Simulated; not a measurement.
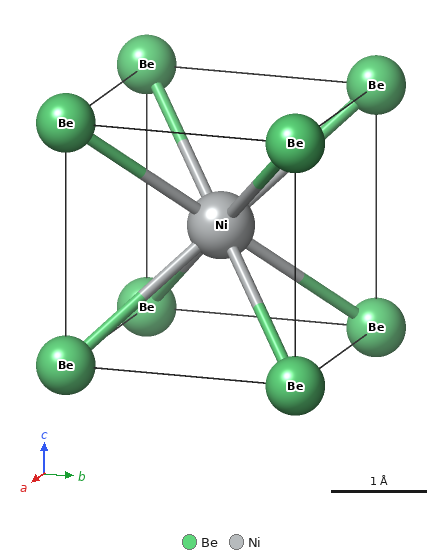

Figure 1. The structure (ball-and-stick view of the cell of the calculation, seen slightly off an axis).

## Run report: BeNi, single-point calculation

- system: BeNi (P4/mmm, 2 atoms in the cell)
- method: DFT, PBE, PAW with the program's default frozen-core files, scalar-relativistic, spin-polarised

The structure derives from a Materials Project entry. It belongs to a series of runs on one base structure; here: stretched by +2 % along [0.0, 0.0, 1.0] at fixed volume; collinear moments without spin-orbit coupling, PAW files.

**Input file**
```yaml
crystal:
  lattice:
    - [2.5615112878, 0.0, 0.0]
    - [0.0, 2.5615112878, 0.0]
    - [0.0, 0.0, 2.6387395818]
  atoms:
    - { symbol: Be, position: [0.0, 0.0, 0.0] }
    - { symbol: Ni, position: [0.5, 0.5, 0.5], spin: 1.5 }
magnetization:
  spin_polarized: true
kpoints:
  mp_grid: { grid: [12, 12, 11] }
scf:
  occupations: { method: fermi_dirac, width: 0.1 }
  lower_state_search: "off"
hamiltonian:
  xc: pbe
  pseudopotentials: { kind: paw }
output:
  forces: true
  stress: true
  eigenvalues: true
  write_density: true
  write_potential: true
  elf: true
  volumetric_format: npy
```

Run on 2 threads of Arm Neoverse V1, 24 GiB of memory available, shared host.

Launch command:
```bash
dft run input.yaml --threads 2 --pin off --max-ram 4096MiB --backend cpu --events-out ev --progress --plain --runs-dir out
```

**The program's output**
```
Engine: dft, aarch64-unknown-linux-gnu
Pseudopotentials: kind: paw
Pseudopotential: Be, paw, valence charge 2, recommended cutoff 420 eV (normal), Be.paw
Pseudopotential: Ni, paw, valence charge 18, recommended cutoff 420 eV (normal), Ni.paw
Functional definition: PBE
  parameter kappa = 0.804
  parameter beta = 0.06672455060314922
  exchange = pbe_x(kappa = kappa, mu = beta*pi^2/3)
  correlation = pbe_c(beta = beta)
Crystal: 2 atoms, lattice volume = 17.314 Å³
Basis set: ecut = 420 eV, 341 PW (Γ), exchange–correlation on 36×36×36 points (8 copies of the dense FFT grid, shifted against one another)
Bands: 15, of which v1, the nominal top of the filled ones, is band 10 counted from 1 (9 counted from 0)
Symmetry: 16 space group operations
Space group: P4/mmm (ITA 123), of the structure as read, at distance tolerance 2.6e-5 Å
Magnetic group: BNS 123.339 (UNI 999), of the structure as read, at distance tolerance 2.6e-5 Å
k-points: 168 of 1584
Non-local potential: Be, projectors of the file, l = 0: 2, l = 1: 2, l = 2: 1
Non-local potential: Ni, projectors of the file, l = 0: 3, l = 1: 2, l = 2: 3, l = 3: 1
PAW form: soft (Blöchl's): semilocal exchange-correlation on the pseudo side does not see the compensation charge
PAW one-centre angular grid: Be, 110 points (default); XC on 64 Gauss nodes
PAW one-centre angular grid: Ni, 590 points (default); XC on 64 Gauss nodes
Initial density: superposition of atomic densities (chi_scale 0.1, normalization cell)
Starting moments: Σ|m| = 1.5 μB on 1 of 2 sites
Initial wavefunctions: pseudopotential atomic-orbital guess
Functional: x = pbe(κ = 0.804, μ = 0.2195149727645171), c = pbe(β = 0.06672455060314922)
iter 1 solved again at ethr=1.76e-4 eV; its pass at ethr=3.10e-3 eV (dr2=3.53e-2 eV) is discarded
SCF iter   1: F=—  HF=-5933.109904 eV  |F-HF|=—  |Δ(HF+E_count)|=         —  Δρ=1.10e-1 (↑1.10e-1 ↓1.00e-1)  dr2=3.62e-2  dr2_m=1.74e0  M=0.381 μB ∫|m|=0.533 μB  β_m=0.30  ethr=1.76e-4  ⟨swp⟩=1.0  Hψ=32474  notcnv=0
preconditioner: auto → none  [metal: Δε(μ)=0.006 eV  Ē_g=12.279 eV  σ=0.100 eV  W_gap=0.02  n_scr=6 (ndim 8)  ℏωp=30.9 eV  f_vac=0.000  D(μ)=0.77/eV (n_scr^D=6)  sad-step TF]
SCF iter   2: F=—  HF=-5933.219761 eV  |F-HF|=—  |Δ(HF+E_count)|=   1.10e-1  Δρ=9.43e-2 (↑7.73e-2 ↓9.43e-2)  dr2=3.12e-2  dr2_m=1.16e0  M=0.296 μB ∫|m|=0.437 μB  β_m=0.30  ethr=1.76e-4  ⟨swp⟩=2.3  Hψ=7899  notcnv=0
SCF iter   3: F=—  HF=-5933.294950 eV  |F-HF|=—  |Δ(HF+E_count)|=   7.52e-2  Δρ=7.16e-2 (↑6.34e-2 ↓7.16e-2)  dr2=9.01e-3  dr2_m=7.18e-1  M=0.249 μB ∫|m|=0.378 μB  β_m=0.30  ethr=1.56e-4  ⟨swp⟩=2.1  Hψ=7612  notcnv=0
SCF iter   4: F=—  HF=-5933.340335 eV  |F-HF|=—  |Δ(HF+E_count)|=   4.54e-2  Δρ=5.35e-2 (↑5.35e-2 ↓5.29e-2)  dr2=6.00e-5  dr2_m=4.49e-1  M=0.213 μB ∫|m|=0.327 μB  β_m=0.30  ethr=4.51e-5  ⟨swp⟩=2.2  Hψ=9853  notcnv=0  defer=20
SCF iter   5: F=—  HF=-5933.368729 eV  |F-HF|=—  |Δ(HF+E_count)|=   2.84e-2  Δρ=4.44e-2 (↑4.06e-2 ↓4.44e-2)  dr2=1.91e-3  dr2_m=2.86e-1  M=0.184 μB ∫|m|=0.283 μB  β_m=0.30  ethr=3.00e-7  ⟨swp⟩=2.5  Hψ=8920  notcnv=0  defer=21
SCF iter   6: F=—  HF=-5933.386093 eV  |F-HF|=—  |Δ(HF+E_count)|=   1.74e-2  Δρ=3.43e-2 (↑3.36e-2 ↓3.43e-2)  dr2=6.39e-5  dr2_m=1.83e-1  M=0.160 μB ∫|m|=0.247 μB  β_m=0.30  ethr=3.00e-7  ⟨swp⟩=2.0  Hψ=8595  notcnv=0  defer=21
SCF iter   7: F=—  HF=-5933.397101 eV  |F-HF|=—  |Δ(HF+E_count)|=   1.10e-2  Δρ=2.77e-2 (↑2.77e-2 ↓2.73e-2)  dr2=2.38e-5  dr2_m=1.20e-1  M=0.140 μB ∫|m|=0.215 μB  β_m=0.30  ethr=3.00e-7  ⟨swp⟩=2.0  Hψ=8564  notcnv=0  defer=21
SCF iter   8: F=—  HF=-5933.404264 eV  |F-HF|=—  |Δ(HF+E_count)|=   7.16e-3  Δρ=2.29e-2 (↑2.29e-2 ↓2.20e-2)  dr2=9.66e-5  dr2_m=7.98e-2  M=0.122 μB ∫|m|=0.188 μB  β_m=0.30  ethr=1.19e-7  ⟨swp⟩=2.0  Hψ=8636  notcnv=0  defer=21
Mixer restart at iter 8: flushing history
spin-set hold released at iteration 8 (site moments contracting): the magnetisation degrees of freedom join the quasi-Newton model from the next iteration; the mixer history was flushed
SCF iter   9: F=—  HF=-5933.409049 eV  |F-HF|=—  |Δ(HF+E_count)|=   4.79e-3  Δρ=1.88e-2 (↑1.82e-2 ↓1.88e-2)  dr2=4.82e-5  dr2_m=5.43e-2  M=0.107 μB ∫|m|=0.164 μB  β_m=0.47  ethr=1.19e-7  ⟨swp⟩=2.0  Hψ=8455  notcnv=0  defer=21
SCF iter  10: F=—  HF=-5933.424094 eV  |F-HF|=—  |Δ(HF+E_count)|=   1.50e-2  Δρ=1.54e-2 (↑1.54e-2 ↓2.90e-3)  dr2=3.59e-2  dr2_m=6.62e-3  M=0.051 μB ∫|m|=0.077 μB  β_m=0.40  ethr=1.19e-7  ⟨swp⟩=3.3  Hψ=12299  notcnv=0  defer=29
SCF iter  11: F=—  HF=-5933.420366 eV  |F-HF|=—  |Δ(HF+E_count)|=   3.73e-3  Δρ=2.18e-3 (↑1.52e-3 ↓2.18e-3)  dr2=6.85e-5  dr2_m=5.37e-4  M=0.023 μB ∫|m|=0.037 μB  β_m=0.70  ethr=1.19e-7  ⟨swp⟩=3.3  Hψ=13827  notcnv=0  defer=39
SCF iter  12: F=—  HF=-5933.420925 eV  |F-HF|=—  |Δ(HF+E_count)|=   5.58e-4  Δρ=1.35e-3 (↑7.80e-4 ↓1.35e-3)  dr2=5.85e-5  dr2_m=1.72e-4  M=0.013 μB ∫|m|=0.020 μB  β_m=0.85  ethr=1.19e-7  ⟨swp⟩=2.1  Hψ=8670  notcnv=0  defer=41
SCF iter  13: F=—  HF=-5933.421141 eV  |F-HF|=—  |Δ(HF+E_count)|=   2.16e-4  Δρ=2.10e-4 (↑2.10e-4 ↓9.88e-5)  dr2=5.51e-6  dr2_m=2.14e-6  M=0.001 μB ∫|m|=0.002 μB  β_m=0.92  ethr=1.19e-7  ⟨swp⟩=2.0  Hψ=8378  notcnv=0  defer=41
SCF iter  14: F=—  HF=-5933.421142 eV  |F-HF|=—  |Δ(HF+E_count)|=   1.72e-6  Δρ=4.38e-5 (↑4.38e-5 ↓9.45e-6)  dr2=1.31e-7  dr2_m=8.17e-8  M=-0.000 μB ∫|m|=0.000 μB  β_m=0.93  ethr=2.76e-8  ⟨swp⟩=2.2  Hψ=7287  notcnv=0  defer=44
iter 15 did not close the SCF: its close was put off for a magnetic moment that had not settled (scf_convergence_deferred on its scf_iter line)
SCF iter  15: F=-5933.421142 eV  HF=-5933.421142 eV  |F-HF|=2.53e-9  |Δ(HF+E_count)|=   2.20e-8  Δρ=1.07e-5 (↑1.07e-5 ↓8.59e-6)  dr2=6.58e-9  dr2_m=1.04e-8  M=-0.000 μB ∫|m|=0.000 μB  β_m=0.94  ethr=5.00e-10  ⟨swp⟩=8.2  Hψ=30500  notcnv=0
iter 16 did not close the SCF: its close was put off for a magnetic moment that had not settled (scf_convergence_deferred on its scf_iter line)
SCF iter  16: F=-5933.421142 eV  HF=-5933.421142 eV  |F-HF|=8.19e-12  |Δ(HF+E_count)|=   3.41e-9  Δρ=1.11e-6 (↑1.11e-6 ↓1.03e-6)  dr2=4.89e-11  dr2_m=1.42e-10  M=-0.000 μB ∫|m|=0.000 μB  β_m=0.95  ethr=3.29e-11  ⟨swp⟩=4.8  Hψ=24362  notcnv=0
SCF iter  17: F=-5933.421142 eV  HF=-5933.421142 eV  |F-HF|=6.55e-11  |Δ(HF+E_count)|=  8.55e-11  Δρ=4.56e-7 (↑4.56e-7 ↓3.90e-7)  dr2=5.28e-11  dr2_m=1.97e-12  M=-0.000 μB ∫|m|=0.000 μB  ethr=1.00e-12  ⟨swp⟩=4.1  Hψ=21929  notcnv=0
WARN: the starting moments were not kept: the SCF closed with an absolute magnetisation of 1.4e-6 μB, where they sum to 1.5 μB in size (1 site). That is at most 0.1 of that sum. Measured as dr2_m measures the in/out step, that magnetisation stands 3.9e-12 eV from none, at or under the dr2_threshold of 1.0e-7 eV: it is no larger than a step whose dr2_m would equal this threshold. The system may hold no moment; this SCF shows only that its start led to no more than that. To try another start: raise the starting moments (crystal.atoms[].spin, magnetization.per_species, magnetization.initial_magnetization, or on a non-collinear deck that types none of these the spinor_matrix: blocks that start its atoms; where the total moment is fixed, keep their sum and leave initial_magnetization as it is; typed ones take the place of any that the run laid by itself, positive ones on a crystal's lanthanoids without a Hubbard term where scf.initial_density.shell_occupations: [] is typed) or, if the notice of its spin-set hold's release reads "site moments contracting" or "site moments show no strong build", lengthen the hold (scf.mixing.spin_hold: { on: { confirm: 4 } }). Each may lead to a state that holds a moment. A second SCF, from the converged charge density, with the starting moments and any scf.initial_density.shell_occupations laid on it anew, would have followed, and was not run: the deck does not ask for one (magnetization.retry_lost_moments is false, the default). To let it run, set magnetization.retry_lost_moments: true and run the deck again, where that key's refused combinations let it; where memory then withholds it, that run's warning says so.
SCF 1 converged in 17 iterations: F = -5933.421142 eV  dr2 = 5.28e-11
  greatest PAW one-centre occupation: 1.000 electrons in one spin orbital (limit 2), on the Ni atom at site 1 (counted from 0), in its partial waves of l = 1
```

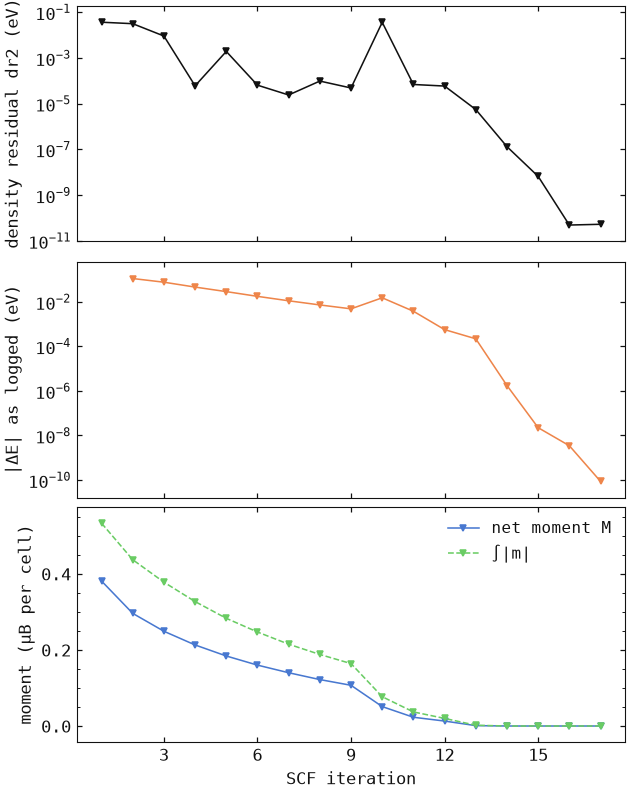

Figure 2. Convergence of the self-consistent field: density residual dr2, size of the energy change and magnetic moment against the SCF iteration. The residual falls unevenly and jumps up by a factor of two or more 3 times on the way down. The net moment goes from 0.4 to 0.0 μB per cell, and ∫|m| falls to zero.

```
SCF converged after 17 iterations
Magnetization: -0.0000 μB (10.0000 up, 10.0000 down)
Absolute magnetization: 0.0000 μB (∫|ρ↑−ρ↓|, with the PAW one-centre terms)
Spin contamination: 0.0000 ħ² per cell (⟨S²⟩ above its minimum at these occupations)
Per-site moments (μB) at R_I (Å): [(-5.241705364637937e-8, 0.924350437365535), (-1.1252461031712052e-6, 0.924350437365535)]
Free energy (F): -5933.421142 eV
Harris-Foulkes:  -5933.421142 eV  (|F-HF|=6.55e-11)
Internal energy: -5933.394674 eV  (E = F + TS)
E sigma→0 (E₀):  -5933.407908 eV
Entropy (-TS):   -0.026468 eV (-13.234 meV/atom)
Fermi energy:    15.293962 eV
--- Per-component energies (eV) ---
  E_band       = -323.482742
  E_kinetic    = 306.285705
  E_local      = -4056.329451  (includes V_loc(G=0)·N_el)
  E_nonlocal   = 638.633497
  E_hartree    = 1723.157200
  E_xc         = -106.067028
  E_vxc        = -132.162444  (∫ρ·V_xc dr)
  E_paw        = -1688.970689  (= ΣΔE_a)
  E_vpaw       = -526.224484  (= ΣTr[D̂ρ^β])
  E_aug_tail   = 0.000612  (compensation charges beyond the density's cutoff)
  E_ewald      = -2750.104520
  E_smearing   = -0.026468  (= −TS)
  E_closure    = -0.000000  (closes the sum)
  Σ components = -5933.421142   (vs F -5933.421142, Δ=0.00e0)
--- Forces (eV/Å), atoms counted from 1 ---
  atom   1  Be    -0.00000000     0.00000000     0.00000000
  atom   2  Ni     0.00000000    -0.00000000    -0.00000000
  max |Σ_I F_I| component: 3.93e-29 eV/Å
--- Stress (GPa, compression-positive) ---
        6.118287      -0.000000      -0.000000
       -0.000000       6.118287      -0.000000
       -0.000000      -0.000000       4.680199
  P = ⅓ Tr σ = 5.6389 GPa (56.389 kbar)
--- Band table (eV; the first three rows and the last of 336) ---
  k-point 0 ↑: bands = ["-88.2941", "-48.6530", "-48.6530", "-48.6508", "4.7867", "11.6450", "11.6756", "13.9627", "13.9627", "14.0412", "21.5358", "22.6323", "22.6323", "29.2491", "29.8722"]
  k-point 1 ↑: bands = ["-88.2937", "-48.6559", "-48.6526", "-48.6526", "4.9486", "11.6744", "11.6788", "13.8748", "13.8748", "14.0468", "20.6410", "22.8835", "22.8835", "29.9024", "30.2993"]
  k-point 2 ↑: bands = ["-88.2926", "-48.6695", "-48.6515", "-48.6515", "5.4245", "11.6539", "11.7541", "13.6526", "13.6526", "14.0618", "18.8450", "23.5919", "23.5919", "29.9917", "32.4049"]
  k-point 167 ↓: bands = ["-88.2736", "-48.7256", "-48.7256", "-48.6954", "10.5472", "10.6392", "10.6392", "14.5243", "14.6805", "20.1850", "20.1850", "21.0311", "21.6331", "22.2046", "22.2046"]
```

**File rho_z.tsv**
```
# z_ang	rho[e/angstrom^3]	rho_spin[e/angstrom^3]
# format = dft-planar-average/11
# lattice	2.561511288	0.000000000	0.000000000
# lattice	0.000000000	2.561511288	0.000000000
# lattice	0.000000000	0.000000000	2.638739582
# sites	2
# site	4	0.000000000	0.000000000	0.000000000
# site	28	1.280755644	1.280755644	1.319369791
0.000000	2.519751e-1	-8.664280e-8
0.146597	2.587887e-1	-8.701948e-8
0.293193	2.809062e-1	-8.961246e-8
0.439790	3.225215e-1	-8.659107e-8
0.586387	4.148159e-1	-7.856335e-8
0.732983	6.400608e-1	-5.527003e-8
0.879580	1.149619e0	-1.859118e-8
1.026177	2.088509e0	-5.379133e-8
1.172773	3.226877e0	-3.124128e-7
1.319370	3.776650e0	-5.196586e-7
1.465966	3.226877e0	-3.124128e-7
1.612563	2.088509e0	-5.379133e-8
1.759160	1.149619e0	-1.859118e-8
1.905756	6.400608e-1	-5.527003e-8
2.052353	4.148159e-1	-7.856335e-8
2.198950	3.225215e-1	-8.659107e-8
2.345546	2.809062e-1	-8.961246e-8
2.492143	2.587887e-1	-8.701948e-8
```

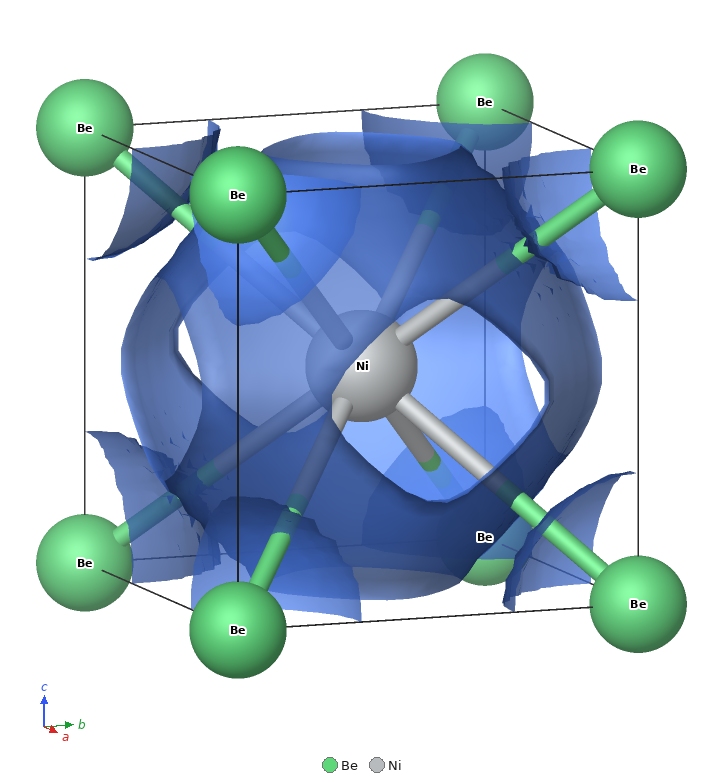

Figure 3. Isosurface of the electron localisation function at 0.4 (blue), seen slightly off an axis. Only the valence region is drawn (cores and ρ < 0.01 e/Å³ removed). Sticks mark near contacts. The outline is the cell set on symmetry axes. Profiles from the grid: Be–Ni (2.24 Å): the ELF is about 0.30 at the midpoint; no shared electron pair. Ni–Ni (2.56 Å): the ELF is about 0.30 at the midpoint (no localised pair between them). In a PAW calculation such maps are meaningful between the atoms, not at the nuclei.

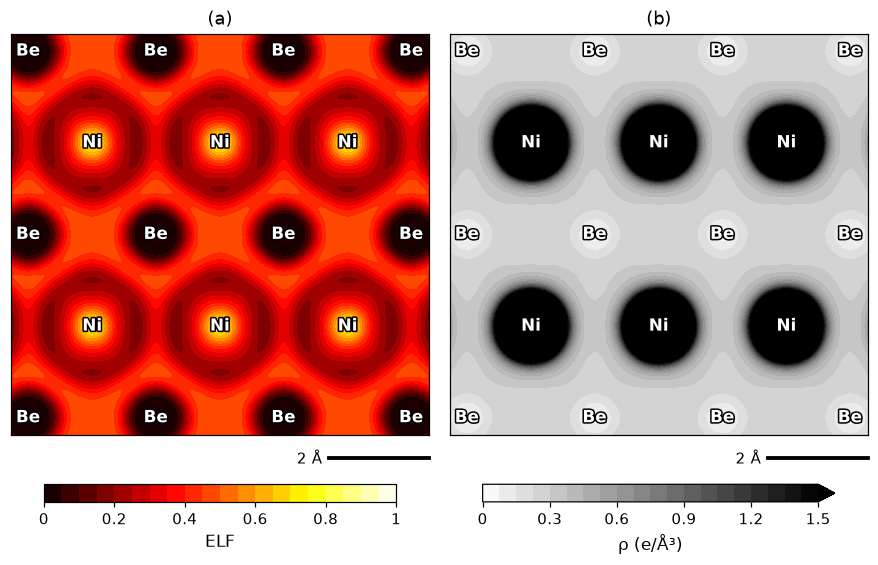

Figure 4. (a) ELF; (b) valence pseudo-density on the (101̄) plane of the conventional cell. Be–Ni (2.24 Å): ρ at the midpoint is about 0.37 e/Å³; the ELF is about 0.30 at the midpoint (no localised pair between them). Ni–Ni (2.56 Å): the density is about 0.35 e/Å³ at the midpoint; the ELF is about 0.30 at the midpoint (no shared electron pair). Away from the nuclei the density in this plane falls to 0.24 e/Å³ at its lowest. The strong features right at Ni lie inside the PAW spheres (semicore, d or f shells) and say nothing about bonding.

**Results in brief**

| quantity | value |
| --- | --- |
| outcome | converged |
| space group (tolerance 0.01 Å) | P4/mmm (123) |
| electrons treated | 20 |
| free energy | −5933.4211 eV |
| Fermi energy | 15.294 eV |
| net moment of the cell | 0.00 μB |
| integrated absolute moment | 0.00 μB |
| pressure | 5.64 GPa |
| largest force (length of the vector) | under 0.001 eV/Å |
| wall time | 6.8 s (CPU time 13 s) |
| peak memory | 0.34 GiB |

Warnings of the run: some starting moments were not kept. The cell is under a pressure of 5.6 GPa at this level, so it is not at its equilibrium volume.
